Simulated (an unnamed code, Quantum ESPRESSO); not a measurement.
## CsI (Pm-3m): third-order response

Aim: Raman and infrared lines of CsI (Pm-3m).

Calculated with Quantum ESPRESSO 8.0 development, patched; DFT LDA, scalar-relativistic, plane waves, PseudoDojo norm-conserving pseudopotentials.

## Step 1: Starting point

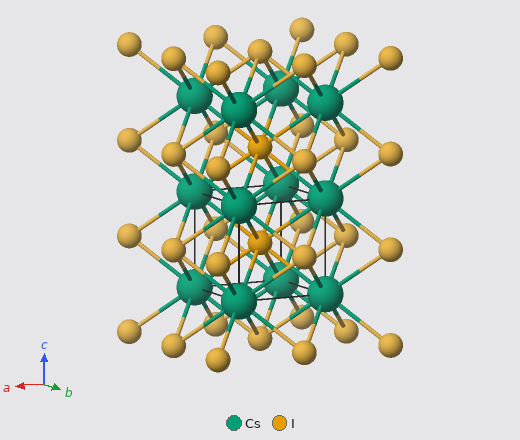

The cell as given, from a free direction (caesium teal, iodine orange). 1×1×2 cells are drawn. Some periodic images of atoms are drawn too.

## Step 2: A probe with smearing

Before anything dear is run, a loose run with smearing shows whether this is a metal and how far the cell is from rest.

File probe.in:

```
 &control
    calculation='scf',
    prefix='x',
    outdir='./tmp',
    pseudo_dir='./pseudo',
    tprnfor=.true.,
    tstress=.true.,
    verbosity='high',
 /
 &system
    ibrav=1,
    celldm(1)=8.62981229,
    nat=2,
    ntyp=2,
    ecutwfc=70.0,
    occupations='smearing',
    smearing='gaussian',
    degauss=0.01,
 /
 &electrons
    conv_thr=1.0d-07,
    mixing_beta=0.7,
    electron_maxstep=100,
 /
ATOMIC_SPECIES
 Cs    132.9055  Cs.upf
 I     126.9045  I.upf
ATOMIC_POSITIONS crystal
 Cs     0.000000000   0.000000000   0.000000000
 I      0.500000000   0.500000000   0.500000000
K_POINTS automatic
 4 4 4 0 0 0
```

The run is started by

```sh
OMP_NUM_THREADS=1 mpirun -n 2 pw.x -nk 2 -in probe.in > probe.out
```

Log:

```text
[banners, grids, parts of the stress and lines that vanish by symmetry left out]
Program PWSCF v.8.0dev
     bravais-lattice index     =            1
     lattice parameter (alat)  =       8.6298  a.u.
[...]
kinetic-energy cutoff     =      70.0000  Ry
     charge density cutoff     =     280.0000  Ry
     scf convergence threshold =      1.0E-07
[...]
Exchange-correlation= SLA-PW-NOGX-NOGC
                           (   1   4   0   0   0   0   0)
[...]
48 Sym. Ops., with inversion, found
[...]
(     0          1          0      )
                  (     0          0          1      )
[...]
(  0.0000000  1.0000000  0.0000000 )
                  (  0.0000000  0.0000000  1.0000000 )
[...]
(     0         -1          0      )
                  (     0          0          1      )
[...]
(     1          0          0      )
[...]
( -1.0000000  0.0000000  0.0000000 )
                  (  0.0000000  1.0000000  0.0000000 )
[...]
number of k points=    10  Gaussian smearing, width (Ry)=  0.0100
[...]
c_bands:  1 eigenvalues not converged
[...]
c_bands:  1 eigenvalues not converged
[...]
End of self-consistent calculation
[...]
the Fermi energy is     4.2553 ev
!    total energy              =     -73.13614426 Ry
[...]
convergence has been achieved in   6 iterations
[...]
atom    1 type  1   force =     0.00000000    0.00000000    0.00000000
     atom    2 type  2   force =     0.00000000    0.00000000    0.00000000
[...]
Total force =     0.000000     Total SCF correction =     0.000000
[...]
total   stress  (Ry/bohr**3)                   (kbar)     P=      -14.02
[...]
XML data file, charge density, pseudopotentials, collected wavefunctions

   JOB DONE.
```

Elapsed: 5.3 s, on 2 MPI ranks of Intel Xeon Platinum 8488C (Sapphire Rapids), shared host.

Numbers from this step:

```
volume per atom   : 47.62 Å³
pressure          : -1.402 GPa
gap on the k-mesh : 3.524 eV
```

A gap of 3.5 eV opens on this mesh, so the crystal is taken as an insulator; the start stands at -1.4 GPa.

## Step 3: Relaxation

The relaxation runs at a cutoff a fifth above that of the response, since stress converges more slowly with the basis than frequencies do. Forces and stress are brought to rest with tight thresholds.

File relax.in:

```
 &control
    calculation='vc-relax',
    prefix='x',
    outdir='./tmp',
    pseudo_dir='./pseudo',
    tprnfor=.true.,
    tstress=.true.,
    forc_conv_thr=2.0d-05,
    etot_conv_thr=1.0d-07,
    nstep=40,
 /
 &system
    ibrav=1,
    celldm(1)=8.62981229,
    nat=2,
    ntyp=2,
    ecutwfc=84,
    occupations='fixed',
    nbnd=10,
 /
 &electrons
    conv_thr=1.0d-11,
    mixing_beta=0.7,
    electron_maxstep=100,
 /
 &ions
 /
 &cell
    press_conv_thr=0.2,
 /
ATOMIC_SPECIES
 Cs    132.9055  Cs.upf
 I     126.9045  I.upf
ATOMIC_POSITIONS crystal
 Cs     0.000000000   0.000000000   0.000000000
 I      0.500000000   0.500000000   0.500000000
K_POINTS automatic
 4 4 4 0 0 0
```

The run is started by

```sh
OMP_NUM_THREADS=1 mpirun -n 2 pw.x -nk 2 -in relax.in > relax.out
```

Log:

```text
[banners, grids, parts of the stress and lines that vanish by symmetry left out]
[banner, memory and clock lines left out]
Program PWSCF v.8.0dev

[...]
kinetic-energy cutoff     =      84.0000  Ry
     charge density cutoff     =     336.0000  Ry
     scf convergence threshold =      1.0E-11
[...]
energy convergence thresh.=      1.0E-07
     force convergence thresh. =      2.0E-05
     press convergence thresh. =      2.0E-01
     Exchange-correlation= SLA-PW-NOGX-NOGC
                           (   1   4   0   0   0   0   0)
[...]
48 Sym. Ops., with inversion, found
[...]
number of k points=    10
[...]
c_bands: 1 eigenvalues not converged on the other pools
[...]
End of self-consistent calculation
[...]
highest occupied, lowest unoccupied level (ev):     2.8673    6.3912
!    total energy              =     -73.13616843 Ry
[...]
convergence has been achieved in  10 iterations
[...]
atom    1 type  1   force =     0.00000000    0.00000000    0.00000000
     atom    2 type  2   force =     0.00000000    0.00000000    0.00000000
     Total force =     0.000000     Total SCF correction =     0.000000
[...]
total   stress  (Ry/bohr**3)                   (kbar)     P=      -14.00
[...]
number of bfgs steps    =   0
[...]
CELL_PARAMETERS (alat=  8.62981229)
[...]
ATOMIC_POSITIONS (crystal)
Cs               0.0000000000        0.0000000000        0.0000000000
I                0.5000000000        0.5000000000        0.5000000000
[...]
New effective cutoffs (rho, wfc):  337.16   84.36
[...]
End of self-consistent calculation
[...]
highest occupied, lowest unoccupied level (ev):     2.9267    6.4742
!    total energy              =     -73.13659403 Ry
[...]
convergence has been achieved in   7 iterations
[...]
atom    1 type  1   force =     0.00000000    0.00000000    0.00000000
     atom    2 type  2   force =     0.00000000    0.00000000    0.00000000
     Total force =     0.000000     Total SCF correction =     0.000000
[...]
total   stress  (Ry/bohr**3)                   (kbar)     P=      -13.34
[...]
number of bfgs steps    =   1
[...]
WARNING: bfgs curvature condition failed, Theta= 0.844
[...]
CELL_PARAMETERS (alat=  8.62981229)
[...]
ATOMIC_POSITIONS (crystal)
Cs               0.0000000000        0.0000000000        0.0000000000
I                0.5000000000        0.5000000000        0.5000000000
[...]
New effective cutoffs (rho, wfc):  339.58   84.96
[...]
End of self-consistent calculation
[...]
highest occupied, lowest unoccupied level (ev):     3.0170    6.6007
!    total energy              =     -73.13718892 Ry
[...]
convergence has been achieved in   9 iterations
[...]
atom    1 type  1   force =     0.00000000    0.00000000    0.00000000
     atom    2 type  2   force =     0.00000000    0.00000000    0.00000000
     Total force =     0.000000     Total SCF correction =     0.000000
[...]
total   stress  (Ry/bohr**3)                   (kbar)     P=      -12.29
[...]
number of bfgs steps    =   2
[...]
CELL_PARAMETERS (alat=  8.62981229)
[...]
ATOMIC_POSITIONS (crystal)
[...]
New effective cutoffs (rho, wfc):  343.27   85.89
[...]
convergence has been achieved in   9 iterations
[...]
atom    1 type  1   force =     0.00000000    0.00000000    0.00000000
     atom    2 type  2   force =     0.00000000    0.00000000    0.00000000
     Total force =     0.000000     Total SCF correction =     0.000000
[...]
total   stress  (Ry/bohr**3)                   (kbar)     P=       -2.32
[...]
number of bfgs steps    =   5
[...]
New effective cutoffs (rho, wfc):  361.45   90.43
[...]
highest occupied, lowest unoccupied level (ev):     3.8537    7.6522
!    total energy              =     -73.13973639 Ry
[...]
convergence has been achieved in   8 iterations
[...]
atom    1 type  1   force =     0.00000000    0.00000000    0.00000000
     atom    2 type  2   force =     0.00000000    0.00000000    0.00000000
     Total force =     0.000000     Total SCF correction =     0.000000
[...]
total   stress  (Ry/bohr**3)                   (kbar)     P=        0.28
[...]
number of bfgs steps    =   6
[...]
New effective cutoffs (rho, wfc):  361.04   90.33
[...]
highest occupied, lowest unoccupied level (ev):     3.8378    7.6395
!    total energy              =     -73.13973729 Ry
[...]
convergence has been achieved in   8 iterations
[...]
atom    1 type  1   force =     0.00000000    0.00000000    0.00000000
     atom    2 type  2   force =     0.00000000    0.00000000    0.00000000
     Total force =     0.000000     Total SCF correction =     0.000000
[...]
total   stress  (Ry/bohr**3)                   (kbar)     P=       -0.01
[...]
number of bfgs steps    =   7
[...]
small trust_radius: resetting bfgs history
[...]
CELL_PARAMETERS (alat=  8.62981229)
[...]
ATOMIC_POSITIONS (crystal)
[...]
New effective cutoffs (rho, wfc):  361.04   90.33
[...]
End of self-consistent calculation
[...]
highest occupied, lowest unoccupied level (ev):     3.8378    7.6396
!    total energy              =     -73.13973729 Ry
[...]
convergence has been achieved in   2 iterations
[...]
atom    1 type  1   force =     0.00000000    0.00000000    0.00000000
     atom    2 type  2   force =     0.00000000    0.00000000    0.00000000
     Total force =     0.000000     Total SCF correction =     0.000000
[...]
total   stress  (Ry/bohr**3)                   (kbar)     P=       -0.01
[...]
bfgs converged in   9 scf cycles and   8 bfgs steps
[...]
End of BFGS Geometry Optimization
     Final enthalpy           =     -73.1397372874 Ry
     File ./tmp/x.bfgs deleted, as requested
[...]
CELL_PARAMETERS (alat=  8.62981229)
[...]
ATOMIC_POSITIONS (crystal)
Cs               0.0000000000        0.0000000000        0.0000000000
I                0.5000000000        0.5000000000        0.5000000000
[...]
Final scf calculation at the relaxed structure.
[...]
kinetic-energy cutoff     =      84.0000  Ry
     charge density cutoff     =     336.0000  Ry
     scf convergence threshold =      1.0E-13
[...]
press convergence thresh. =      2.0E-01
     Exchange-correlation= SLA-PW-NOGX-NOGC
                           (   1   4   0   0   0   0   0)
[...]
48 Sym. Ops., with inversion, found
[...]
number of k points=    10
[...]
c_bands: 1 eigenvalues not converged on the other pools
[...]
End of self-consistent calculation
[...]
highest occupied, lowest unoccupied level (ev):     3.8378    7.6396
!    total energy              =     -73.13972321 Ry
[...]
convergence has been achieved in  10 iterations
[...]
atom    1 type  1   force =     0.00000000    0.00000000    0.00000000
     atom    2 type  2   force =     0.00000000    0.00000000    0.00000000
     Total force =     0.000000     Total SCF correction =     0.000000
[...]
total   stress  (Ry/bohr**3)                   (kbar)     P=       -0.02
[...]
XML data file, charge density, pseudopotentials, collected wavefunctions
```

It took 57 s on 2 MPI ranks; 1.9 min of CPU time.

Step by step:

```csv
step,energy less that of the first step (eV),largest force (eV/Å),pressure (GPa),volume (Å³)
1,0.0000,0.0000,-1.40,95.24
2,-0.0058,0.0000,-1.33,94.56
3,-0.0139,0.0000,-1.23,93.55
4,-0.0246,0.0000,-1.06,92.04
5,-0.0373,0.0000,-0.76,89.82
6,-0.0477,0.0000,-0.23,86.55
7,-0.0485,0.0000,0.03,85.19
8,-0.0486,0.0000,0.00,85.33
9,-0.0486,0.0000,0.00,85.33
10,-0.0484,0.0000,0.00,85.33
```

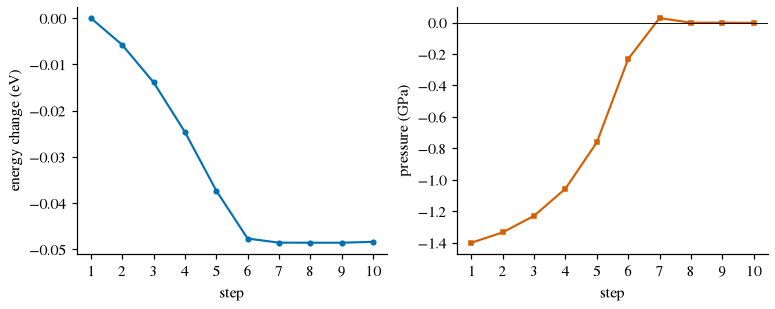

Energy and pressure along the relaxation.

```csv
"conventional cell, symmetrised",before,after,change
a (Å),4.567,4.403,-3.6 %
b (Å),4.567,4.403,-3.6 %
c (Å),4.567,4.403,-3.6 %
volume (Å³/atom),47.62,42.67,-10.4 %
```

Final coordinates:

```cif
data_structure
_symmetry_space_group_name_H-M 'P 1'
_symmetry_Int_Tables_number 1
_cell_length_a 4.4026
_cell_length_b 4.4026
_cell_length_c 4.4026
_cell_angle_alpha 90.000
_cell_angle_beta 90.000
_cell_angle_gamma 90.000
_cell_volume 85.33
loop_
_atom_site_label
_atom_site_type_symbol
_atom_site_fract_x
_atom_site_fract_y
_atom_site_fract_z
_atom_site_occupancy
Cs1 Cs 0.00000 0.00000 0.00000 1
I2 I 0.50000 0.50000 0.50000 1
```

The last row of the table of steps is pw.x's closing run on a basis chosen anew for the final cell, so its energy can jump.

Numbers from this step:

```
volume per atom   : 42.67 Å³
pressure          : -0.002 GPa
gap on the k-mesh : 3.802 eV
```

The volume changes by -10.4 % from the cell with which this run began.

## Step 4: Ground state

The response is built on this ground state, so it is converged far tighter than an energy would need. With a gap, occupations are fixed, which also allows the response to an electric field.

File scf.in:

```
 &control
    calculation='scf',
    prefix='x',
    outdir='./tmp',
    pseudo_dir='./pseudo',
    tprnfor=.true.,
    tstress=.true.,
 /
 &system
    ibrav=1,
    celldm(1)=8.31961609,
    nat=2,
    ntyp=2,
    ecutwfc=70.0,
    occupations='fixed',
    nbnd=10,
 /
 &electrons
    conv_thr=1.0d-12,
    mixing_beta=0.7,
    electron_maxstep=100,
 /
ATOMIC_SPECIES
 Cs    132.9055  Cs.upf
 I     126.9045  I.upf
ATOMIC_POSITIONS crystal
 Cs     0.000000000   0.000000000   0.000000000
 I      0.500000000   0.500000000   0.500000000
K_POINTS automatic
 4 4 4 0 0 0
```

The run is started by

```sh
OMP_NUM_THREADS=1 mpirun -n 2 pw.x -nk 2 -in scf.in > scf.out
```

Log:

```text
[banners, grids, parts of the stress and lines that vanish by symmetry left out]
[banner, memory and clock lines left out]
Program PWSCF v.8.0dev

[...]
kinetic-energy cutoff     =      70.0000  Ry
     charge density cutoff     =     280.0000  Ry
     scf convergence threshold =      1.0E-12
[...]
Exchange-correlation= SLA-PW-NOGX-NOGC
                           (   1   4   0   0   0   0   0)
[...]
48 Sym. Ops., with inversion, found
[...]
number of k points=    10
[...]
c_bands: 1 eigenvalues not converged on the other pools
[...]
End of self-consistent calculation
[...]
highest occupied, lowest unoccupied level (ev):     3.8379    7.6398
!    total energy              =     -73.13969772 Ry
[...]
convergence has been achieved in  10 iterations
[...]
atom    1 type  1   force =     0.00000000    0.00000000    0.00000000
     atom    2 type  2   force =     0.00000000    0.00000000    0.00000000
     Total force =     0.000000     Total SCF correction =     0.000000
[...]
total   stress  (Ry/bohr**3)                   (kbar)     P=       -0.03
[...]
XML data file, charge density, pseudopotentials, collected wavefunctions
```

Elapsed: 6.1 s, on 2 MPI ranks.

Read from the output:

```yaml
pressure: -0.003000 GPa
```

The cell stands at -0.0030 GPa, close enough for phonons.

(Continued in part 2 of 3.)

[Host names and launcher messages were left out of these logs when they were recorded.]

[Logs are printed without paths, hosts, clocks, repeated set-up lines and the standing remarks that a program may print on its own settings, such as how far it seeks lower states.]

[Hosts, paths, dates, database ids (printed as entryN), source tags and the programs' standing remarks are cut or masked in the printed files.]
